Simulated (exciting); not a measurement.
# Electron–core-hole interaction in the F K spectrum of ZnF2, part 2 of 3

How far do the exchange and direct terms reshape the F K edge of ZnF2?

exciting sodium; X-ray absorption, core-level Bethe-Salpeter equation, exchange and statically screened direct term, Tamm-Dancoff, all-electron LAPW+lo PBEsol.

So far. Step 3 (A richer basis for the empty states): Against the first ground state the total energy moves by -15 meV an atom and the gap by -0.03 eV.

## Step 4: Screening, kernels and BSE for F atom 3

The absorber has nearest neighbours 1 Zn at 2.01 Å and 2 Zn at 2.05 Å (site symmetry m2m).

input.xml reads:

```
<input>
  <title>ZnF2</title>
  <structure speciespath="." autormt="false" epslat="1.0e-5">
    <crystal>
      <basevect>8.8907834695 0.0000000000 0.0000000000</basevect>
      <basevect>0.0000000000 8.8907834695 0.0000000000</basevect>
      <basevect>0.0000000000 0.0000000000 5.9220237283</basevect>
    </crystal>
    <species speciesfile="Zn.xml" rmt="2.138">
      <atom coord="0.5000000000 0.5000000000 0.5000000000"/>
      <atom coord="0.0000000000 0.0000000000 0.0000000000"/>
    </species>
    <species speciesfile="F.xml" rmt="1.550">
      <atom coord="0.8024000000 0.1976000000 0.5000000000"/>
      <atom coord="0.6976000000 0.6976000000 0.0000000000"/>
      <atom coord="0.1976000000 0.8024000000 0.5000000000"/>
      <atom coord="0.3024000000 0.3024000000 0.0000000000"/>
    </species>
  </structure>
  <groundstate do="skip" xctype="GGA_PBE_SOL" ngridk="3 3 5" rgkmax="7" gmaxvr="14" nempty="8" swidth="0.001" maxscl="100" epsengy="1e-5"/>
  <xs xstype="BSE" ngridk="3 3 5" ngridq="3 3 5" vkloff="0.097 0.273 0.493" rgkmax="7" nempty="29" gqmax="3" lmaxapwwf="5" lmaxemat="2" broad="0.01654" tevout="true">
    <energywindow intv="23.596 25.213" points="439"/>
    <screening screentype="full" nempty="51"/>
    <BSE xas="true" xasspecies="2" xasatom="1" xasedge="K" bsetype="singlet" nstlxas="1 25"/>
    <qpointset>
      <qpoint>0 0 0</qpoint>
    </qpointset>
    <plan>
      <doonly task="xsgeneigvec"/>
      <doonly task="writepmatxs"/>
      <doonly task="scrgeneigvec"/>
      <doonly task="scrwritepmat"/>
      <doonly task="screen"/>
      <doonly task="scrcoulint"/>
      <doonly task="exccoulint"/>
    </plan>
  </xs>
</input>
```

input.xml for the last start (plan only) reads:

```
  <plan>
    <doonly task="bse"/>
  </plan>
```

The run is started by

```console
$ OMP_NUM_THREADS=1 mpirun -n 2 exciting
$ OMP_NUM_THREADS=2 exciting
```

Numbers of over 12 decimals in the logs are rounded to 6 here.

What it wrote:

```text
| EXCITING SODIUM started for task xsgeneigvec ( 301)                          =
One-shot GS runs for BSE calculations
One-shot GS runs for k+qmt/2 grids
Info(xsgeneigvec): Generating eigenvectors for Q-point      1
Info(xsgeneigvec): Generation of eigenvectors finished
| EXCITING SODIUM started for task writepmatxs ( 320)                          =
Info(writepmatxs): Momentum matrix elements finished
| EXCITING SODIUM started for task scrgeneigvec ( 401)                         =
One-shot GS runs for BSE calculations
One-shot GS runs for k+qmt/2 grids
Info(xsgeneigvec): Generating eigenvectors for Q-point      1
Using screening GS parameters.
Info(xsgeneigvec): Generation of eigenvectors finished
| EXCITING SODIUM started for task scrwritepmat ( 420)                         =
Info(writepmatxs): Momentum matrix elements finished
Info(scrwritepmat): Momentum matrix elements for screening finished
| EXCITING SODIUM started for task screen ( 430)                               =
Info(screenlauncher): Calculating screening for unshifted q-grid.
Info(screenlauncher): Number of q points:       9
Info(screenlauncher): lowest (partially)  unoccupied state:     33
Info(screenlauncher): highest (partially) occupied state  :     32
Info(screenlauncher): number of occupied states considered:   32
Info(screenlauncher): number of unoccupied states considered:   52
Info(screenlauncher): Starting loop over q-points
Info(screenlauncher): Screening for unshifted q-grid finished
Info(screenlauncher): Screening finished
| EXCITING SODIUM started for task scrcoulint ( 440)                           =
Info(scrcoulintlauncher): Setting up screened Coulomb interaction matrix W.
Info(scrcoulintlauncher): Using momentum transfer vectors from list :   1 to  1
Info(scrcoulintlauncher): Calculating screened Coulomb interaction matrix W
Info(scrcoulintlauncher): Momentum transfer list index: iqmt=  1
Info(scrcoulintlauncher): Momentum transfer: vqmtl=   0.000   0.000   0.000
Info(scrcoulintlauncher): Calculating RR block of W
Info(scrcoulint): Inspecting occupations...
Info(setranges_modxs): Number of non-reduced k-points:       45
Info(setranges_modxs): Number of states considered:       62
Info(setranges_modxs): Number of (partially) occupied states:        2
Info(setranges_modxs): Highest (partially) occupied states:       32
Info(setranges_modxs): Number of (partially) unoccupied states:       30
Info(setranges_modxs): Lowest (partially) unoccupied states:       33
Info(scrcoulint): Selecting transitions...
Info(select_transitions): Inspecting transitions in the  band interval:
  lowest occupied state:   1
  highest occupied state:   2
  lowest unoccupied state:  33
  highest unoccupied state:  57
  Opening gap with a scissor of:      0.000/H      0.000/eV
Info(select_transitions): Number of participating transitions:    2250
Info(scrcoulint): Size of file SCCLI will be about     0.038557 GB
Info(scrcoulint): Using q-grid
Info(scrcoulint): Number of reduced q-points:      9
Info(scrcoulint): Number of non-reduced q-points:     45
Info(scrcoulint): Calculating W(G1,G2,qr) fourier coefficients
Info(scrcoulint): Calculating W matrix elements
Info(scrcoulintlauncher): Screened coulomb interaction finished for iqmt=   1
| EXCITING SODIUM started for task exccoulint ( 441)                           =
Info(exccoulintlauncher): Setting up exchange interaction matrix V.
Info(exccoulintlauncher): Using momentum transfer vectors from list :   1 to  1
Info(exccoulintlauncher):Calculating exchange interaction matrix V
Info(exccoulintlauncher): Momentum transfer list index: iqmt=  1
Info(exccoulintlauncher): Momentum transfer: vqmtl=   0.000   0.000   0.000
Info(exccoulintlauncher): Calculating RR block of V
Info(exccoulint): Inspecting occupations...
Info(setranges_modxs): Number of non-reduced k-points:       45
Info(setranges_modxs): Number of states considered:       62
Info(setranges_modxs): Number of (partially) occupied states:        2
Info(setranges_modxs): Highest (partially) occupied states:       32
Info(setranges_modxs): Number of (partially) unoccupied states:       30
Info(setranges_modxs): Lowest (partially) unoccupied states:       33
Info(exccoulint): Selecting transitions...
Info(select_transitions): Inspecting transitions in the  band interval:
  lowest occupied state:   1
  highest occupied state:   2
  lowest unoccupied state:  33
  highest unoccupied state:  57
  Opening gap with a scissor of:      0.000/H      0.000/eV
Info(select_transitions): Number of participating transitions:    2250
Info(exccoulint): Size of file EXCLI will be about     0.038557 GB
Info(exccoulint): Generating plane wave matrix elements for momentum transfer iqmt=   1
  Timing (in seconds)	   :     447.467
Info(exccoulint): Generating V matrix elements
Info(exccoulint): Zeroing Coulomb potential at G+qmt index:  1
Info(exccoulintlauncher): Exchange interaction finished for iqmt=   1
| EXCITING SODIUM started for task bse ( 445)                                  =
Info(bselauncher): Init time:    0.675877
Info(bselauncher): Setting up and diagonalizing BSE Hamiltonian.
Info(bselauncher): Using momentum transfer vectors from list :   1 to  1
Info(bselauncher): Distributing qmt-points over   1 processes.
Info(bselauncher): BSE type: singlet
Info(bselauncher): Momentum transfer list index: iqmt=  1
Info(bselauncher): Momentum transfer: vqmtl=   0.000   0.000   0.000
Info(bse): Inspecting occupations...
Info(setranges_modxs): Number of non-reduced k-points:       45
Info(setranges_modxs): Number of states considered:       62
Info(setranges_modxs): Number of (partially) occupied states:        2
Info(setranges_modxs): Highest (partially) occupied states:       32
Info(setranges_modxs): Number of (partially) unoccupied states:       30
Info(setranges_modxs): Lowest (partially) unoccupied states:       33
Info(select_transitions): Inspecting transitions in the  band interval:
  lowest occupied state:   1
  highest occupied state:   2
  lowest unoccupied state:  33
  highest unoccupied state:  57
  Opening gap with a scissor of:      0.000/H      0.000/eV
Info(select_transitions): Number of participating transitions:    2250
Info(bse): Selecting transitions...
Info(bse):bsegap (eV):   654.565577
Info(bse): Assembling BSE matrix
  RR/RA blocks of global BSE-Hamiltonian:
  Size of the Hamiltonian:    2250
  Number of k-points:      45
  Distributing matrix to   1 processes
  Local matrix shape   2250 x  2250
Info(bse): max local RAM needed for BSE matrices ~     0.075437 GB
Info(setup_bse_block): Setting up RR part of hamiltonian
Info(setup_bse_block): Singlet spin state
Info(bse): Diagonalizing RR Hamiltonian (TDA)
Info(bse): Invoking Lapack routine ZHEEVR
      2250 eigen solutions found in the interval:
         i1=       1 i2=    2250
Info(bse): Writing excition energies and oscillator strengths to text file.
Info(makespectrum_dist): Making spectrum using formula for coupling with time reversed AR basis.
Info(makespectrum_dist): Using formalism for vanishing momentum transfer.
Info(writederived): Writing quantities derived from the macroscopic dielectric function.
Info(bselauncher): Spectrum finished for iqmt=  1
Info(bselauncher): All done for BSE type singlet
```

Elapsed: 20 min, on 2 MPI ranks of Arm Neoverse V1, shared host.

Wall time by task: xsgeneigvec 27 s, writepmatxs 10 s, scrgeneigvec 27 s, scrwritepmat 7.1 s, screen 5.1 min, scrcoulint 5.8 min, exccoulint 7.5 min, bse 12 s.

The F K spectrum of F atom 3 (energy from the Kohn–Sham onset, core level to the lowest empty state found on the meshes used, 654.09 eV; the ground-state mesh sets it, and the shifted mesh has its lowest transition 0.48 eV above it; Im ε scaled to the maximum of the singlet run; cut below the end of the band set):

| E (eV) | isotropic | ε ⊥ c | ε ∥ c |
| --- | --- | --- | --- |
| -4.0 | 0.02 | 0.02 | 0.03 |
| -3.0 | 0.03 | 0.03 | 0.04 |
| -2.0 | 0.06 | 0.06 | 0.07 |
| -1.0 | 0.16 | 0.15 | 0.19 |
| 0.0 | 0.63 | 0.65 | 0.60 |
| 1.0 | 0.98 | 0.73 | 1.48 |
| 2.0 | 0.63 | 0.53 | 0.82 |
| 3.0 | 0.45 | 0.40 | 0.57 |
| 4.0 | 0.50 | 0.57 | 0.38 |
| 5.0 | 0.60 | 0.52 | 0.76 |
| 6.0 | 0.61 | 0.64 | 0.56 |
| 7.0 | 0.55 | 0.65 | 0.36 |
| 8.0 | 0.54 | 0.64 | 0.36 |
| 9.0 | 0.32 | 0.35 | 0.25 |
| 10.0 | 0.23 | 0.23 | 0.23 |
| 11.0 | 0.16 | 0.16 | 0.17 |
| 12.0 | 0.11 | 0.11 | 0.11 |
| 13.0 | 0.10 | 0.09 | 0.11 |
| 14.0 | 0.10 | 0.11 | 0.08 |
| 15.0 | 0.12 | 0.12 | 0.11 |
| 16.0 | 0.12 | 0.12 | 0.11 |
| 17.0 | 0.16 | 0.18 | 0.12 |
| 18.0 | 0.14 | 0.16 | 0.10 |
| 19.0 | 0.18 | 0.20 | 0.13 |
| 20.0 | 0.15 | 0.16 | 0.15 |
| 21.0 | 0.16 | 0.17 | 0.16 |
| 22.0 | 0.18 | 0.20 | 0.16 |

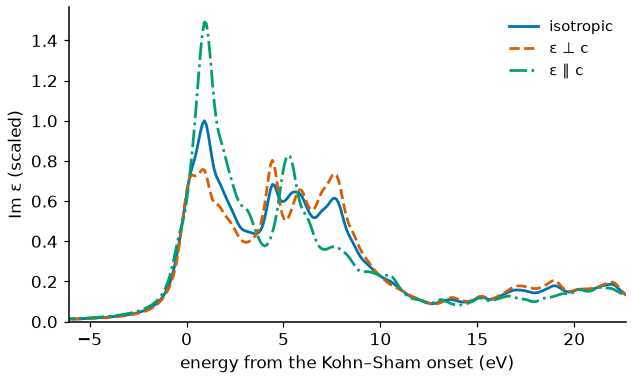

The F K edge of F atom 3.

Maxima (height): 0.9 eV (1.00), 4.4 eV (0.68), 5.5 eV (0.65), 7.6 eV (0.61), 17.1 eV (0.16), 19.0 eV (0.18) and 21.9 eV (0.19).

The Hamiltonian has 2250 rows. The lowest groups of eigenvalues and the brightest ones, on the scale above (the program counts from the shifted mesh's onset, 0.48 eV higher). Core spinors bring spin-forbidden partners, so dark means forbidden by spin or by symmetry, and the shifted mesh splits states that symmetry would keep together:

| energy (eV) | states within 10 meV | relative strength |
| --- | --- | --- |
| -1.027 | 2 | 0.029 |
| -0.408 | 2 | 0.20 |
| -0.152 | 2 | 0.37 |
| 0.157 | 1 | dark |
| 0.169 | 1 | 0.97 |
| 0.223 | 2 | 0.24 |
| 0.618 | 2 | 0.44 |
| 0.942 | 2 | 1.00 |
| 0.953 | 1 | 0.63 |
| 1.660 | 2 | 0.54 |
| 4.382 | 2 | 0.47 |
| 4.457 | 2 | 0.52 |

## Step 5: Independent particles

Edit input.xml of step 4 so:

```diff
@@ -23,3 +23,3 @@
     <screening screentype="full" nempty="51"/>
-    <BSE xas="true" xasspecies="2" xasatom="1" xasedge="K" bsetype="singlet" nstlxas="1 25"/>
+    <BSE xas="true" xasspecies="2" xasatom="1" xasedge="K" bsetype="IP" nstlxas="1 25"/>
     <qpointset>
@@ -28,9 +28,3 @@
     <plan>
-      <doonly task="xsgeneigvec"/>
-      <doonly task="writepmatxs"/>
-      <doonly task="scrgeneigvec"/>
-      <doonly task="scrwritepmat"/>
-      <doonly task="screen"/>
-      <doonly task="scrcoulint"/>
-      <doonly task="exccoulint"/>
+      <doonly task="bse"/>
     </plan>
```

The run is started by

```console
$ OMP_NUM_THREADS=2 exciting
```

What it wrote:

```text
| EXCITING SODIUM started for task bse ( 445)                                  =
Info(bselauncher): Init time:    0.677742
Info(bselauncher): Setting up and diagonalizing BSE Hamiltonian.
Info(bselauncher): Using momentum transfer vectors from list :   1 to  1
Info(bselauncher): Distributing qmt-points over   1 processes.
Info(bselauncher): BSE type: IP
Info(bselauncher): Momentum transfer list index: iqmt=  1
Info(bselauncher): Momentum transfer: vqmtl=   0.000   0.000   0.000
Info(bse): Inspecting occupations...
Info(setranges_modxs): Number of non-reduced k-points:       45
[...]
highest unoccupied state:  57
  Opening gap with a scissor of:      0.000/H      0.000/eV
Info(select_transitions): Number of participating transitions:    2250
Info(bse): Selecting transitions...
Info(bse):bsegap (eV):   654.565577
Info(bse): IP requested, nothing much to do
Info(bse): Writing excition energies and oscillator strengths to text file.
Info(makespectrum_dist): Making spectrum using formula for coupling with time reversed AR basis.
Info(makespectrum_dist): Using formalism for vanishing momentum transfer.
Info(writederived): Writing quantities derived from the macroscopic dielectric function.
Info(bselauncher): Spectrum finished for iqmt=  1
Info(bselauncher): All done for BSE type IP
```

It took 1.5 s on 2 threads.

Maxima (height): 4.9 eV (0.49), 7.5 eV (0.50), 10.5 eV (0.85), 14.4 eV (0.20) and 20.3 eV (0.23); 2 lower ones aren't listed. The spectrum differs from the singlet run by 82 % r.m.s. Moving the earlier curve by +4.0 eV leaves 38 %. The highest maximum lies at 10.5 eV (0.85), against 0.9 eV (1.00).

## Step 6: Exchange alone

Edit input.xml of step 5 so:

```diff
@@ -23,3 +23,3 @@
     <screening screentype="full" nempty="51"/>
-    <BSE xas="true" xasspecies="2" xasatom="1" xasedge="K" bsetype="IP" nstlxas="1 25"/>
+    <BSE xas="true" xasspecies="2" xasatom="1" xasedge="K" bsetype="RPA" nstlxas="1 25"/>
     <qpointset>
```

The run is started by

```console
$ OMP_NUM_THREADS=2 exciting
```

What it wrote:

```text
| EXCITING SODIUM started for task bse ( 445)                                  =
Info(bselauncher): Init time:    0.693171
Info(bselauncher): Setting up and diagonalizing BSE Hamiltonian.
Info(bselauncher): Using momentum transfer vectors from list :   1 to  1
Info(bselauncher): Distributing qmt-points over   1 processes.
Info(bselauncher): BSE type: RPA
Info(bselauncher): Momentum transfer list index: iqmt=  1
Info(bselauncher): Momentum transfer: vqmtl=   0.000   0.000   0.000
Info(bse): Inspecting occupations...
Info(setranges_modxs): Number of non-reduced k-points:       45
[...]
Info(setup_bse_block): Setting up RR part of hamiltonian
Info(setup_bse_block): Using RPA approximation
Info(bse): Diagonalizing RR Hamiltonian (TDA)
Info(bse): Invoking Lapack routine ZHEEVR
      2250 eigen solutions found in the interval:
         i1=       1 i2=    2250
Info(bse): Writing excition energies and oscillator strengths to text file.
Info(makespectrum_dist): Making spectrum using formula for coupling with time reversed AR basis.
Info(makespectrum_dist): Using formalism for vanishing momentum transfer.
Info(writederived): Writing quantities derived from the macroscopic dielectric function.
Info(bselauncher): Spectrum finished for iqmt=  1
Info(bselauncher): All done for BSE type RPA
```

It took 14 s on 2 threads.

Maxima (height): 4.9 eV (0.48), 7.5 eV (0.49), 10.6 eV (0.85), 14.4 eV (0.21) and 20.3 eV (0.23); 2 lower ones aren't listed. The spectrum differs from the independent-particle run by 2 % r.m.s.

## Step 7: Direct term alone

Edit input.xml of step 6 so:

```diff
@@ -23,3 +23,3 @@
     <screening screentype="full" nempty="51"/>
-    <BSE xas="true" xasspecies="2" xasatom="1" xasedge="K" bsetype="RPA" nstlxas="1 25"/>
+    <BSE xas="true" xasspecies="2" xasatom="1" xasedge="K" bsetype="triplet" nstlxas="1 25"/>
     <qpointset>
```

The run is started by

```console
$ OMP_NUM_THREADS=2 exciting
```

What it wrote:

```text
| EXCITING SODIUM started for task bse ( 445)                                  =
Info(bselauncher): Init time:    0.695783
Info(bselauncher): Setting up and diagonalizing BSE Hamiltonian.
Info(bselauncher): Using momentum transfer vectors from list :   1 to  1
Info(bselauncher): Distributing qmt-points over   1 processes.
Info(bselauncher): BSE type: triplet
Info(bselauncher): Momentum transfer list index: iqmt=  1
Info(bselauncher): Momentum transfer: vqmtl=   0.000   0.000   0.000
Info(bse): Inspecting occupations...
[...]
Info(setup_bse_block): Setting up RR part of hamiltonian
Info(setup_bse_block): Triplet spin state
Info(bse): Diagonalizing RR Hamiltonian (TDA)
Info(bse): Invoking Lapack routine ZHEEVR
      2250 eigen solutions found in the interval:
         i1=       1 i2=    2250
Info(bse): Writing excition energies and oscillator strengths to text file.
Info(makespectrum_dist): Making spectrum using formula for coupling with time reversed AR basis.
Info(makespectrum_dist): Using formalism for vanishing momentum transfer.
Info(writederived): Writing quantities derived from the macroscopic dielectric function.
Info(bselauncher): Spectrum finished for iqmt=  1
Info(bselauncher): All done for BSE type triplet
```

Run time: 14 s. Hardware: 2 threads.

Maxima (height): 0.9 eV (1.02), 4.4 eV (0.69), 5.5 eV (0.64), 7.6 eV (0.60) and 21.9 eV (0.18); 2 lower ones aren't listed. Against the singlet run the r.m.s. difference is 2 %.

## Step 8: A changed run

In this try the input is made faulty on purpose, to show what that does.

Edit input.xml of step 7 so:

```diff
@@ -22,4 +22,4 @@
     <energywindow intv="23.596 25.213" points="439"/>
-    <screening screentype="full" nempty="51"/>
-    <BSE xas="true" xasspecies="2" xasatom="1" xasedge="K" bsetype="triplet" nstlxas="1 25"/>
+    <screening screentype="full" nempty="8"/>
+    <BSE xas="true" xasspecies="2" xasatom="1" xasedge="K" bsetype="singlet" nstlxas="1 25"/>
     <qpointset>
@@ -28,3 +28,6 @@
     <plan>
-      <doonly task="bse"/>
+      <doonly task="scrgeneigvec"/>
+      <doonly task="scrwritepmat"/>
+      <doonly task="screen"/>
+      <doonly task="scrcoulint"/>
     </plan>
```

input.xml for the last start (plan only) reads:

```
  <plan>
    <doonly task="bse"/>
  </plan>
```

The run is started by

```console
$ OMP_NUM_THREADS=1 mpirun -n 2 exciting
$ OMP_NUM_THREADS=2 exciting
```

What it wrote:

```text
| EXCITING SODIUM started for task scrgeneigvec ( 401)                         =
One-shot GS runs for BSE calculations
One-shot GS runs for k+qmt/2 grids
Info(xsgeneigvec): Generating eigenvectors for Q-point      1
Using screening GS parameters.
Info(xsgeneigvec): Generation of eigenvectors finished
| EXCITING SODIUM started for task scrwritepmat ( 420)                         =
Info(writepmatxs): Momentum matrix elements finished
Info(scrwritepmat): Momentum matrix elements for screening finished
| EXCITING SODIUM started for task screen ( 430)                               =
[...]
Info(setup_bse_block): Setting up RR part of hamiltonian
Info(setup_bse_block): Singlet spin state
Info(bse): Diagonalizing RR Hamiltonian (TDA)
Info(bse): Invoking Lapack routine ZHEEVR
      2250 eigen solutions found in the interval:
         i1=       1 i2=    2250
Info(bse): Writing excition energies and oscillator strengths to text file.
Info(makespectrum_dist): Making spectrum using formula for coupling with time reversed AR basis.
Info(makespectrum_dist): Using formalism for vanishing momentum transfer.
Info(writederived): Writing quantities derived from the macroscopic dielectric function.
Info(bselauncher): Spectrum finished for iqmt=  1
Info(bselauncher): All done for BSE type singlet
```

Run time: 8.1 min. Hardware: 2 MPI ranks.

The input has a fault: far too few empty states in the screening. Against the singlet run the r.m.s. difference is 29 %. Moving the earlier curve by -0.6 eV leaves 11 %. The highest maximum lies at 0.4 eV (1.07), against 0.9 eV (1.00). The first bright state moves from -0.41 to -0.60 eV. Too few states underscreen, so the attraction is too strong.

| E (eV) | first run | this run |
| --- | --- | --- |
| -4.0 | 0.02 | 0.03 |
| -3.0 | 0.03 | 0.05 |
| -2.0 | 0.06 | 0.10 |
| -1.0 | 0.16 | 0.35 |
| 0.0 | 0.63 | 1.04 |
| 1.0 | 0.98 | 0.76 |
| 2.0 | 0.63 | 0.51 |
| 3.0 | 0.45 | 0.44 |
| 4.0 | 0.50 | 0.68 |
| 5.0 | 0.60 | 0.59 |
| 6.0 | 0.61 | 0.52 |
| 7.0 | 0.55 | 0.51 |
| 8.0 | 0.54 | 0.40 |
| 9.0 | 0.32 | 0.25 |
| 10.0 | 0.23 | 0.19 |
| 11.0 | 0.16 | 0.13 |
| 12.0 | 0.11 | 0.09 |
| 13.0 | 0.10 | 0.09 |
| 14.0 | 0.10 | 0.09 |
| 15.0 | 0.12 | 0.12 |
| 16.0 | 0.12 | 0.13 |
| 17.0 | 0.16 | 0.15 |
| 18.0 | 0.14 | 0.14 |
| 19.0 | 0.18 | 0.16 |
| 20.0 | 0.15 | 0.15 |
| 21.0 | 0.16 | 0.16 |
| 22.0 | 0.18 | 0.16 |

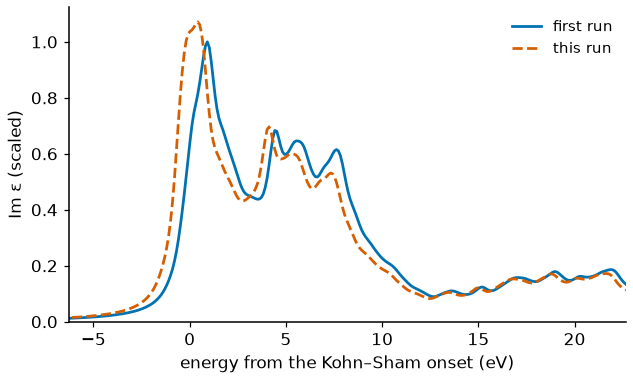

This run beside the first singlet run.

[end of part 2 of 3]

[Banner, clock and machine lines of the logs are left out without a mark of their own.]

[Logs are printed without paths, hosts, clocks, repeated set-up lines and the standing remarks that a program may print on its own settings, such as how far it seeks lower states.]

[Hosts, paths, dates, database ids (printed as entryN), source tags and the programs' standing remarks are cut or masked in the printed files.]
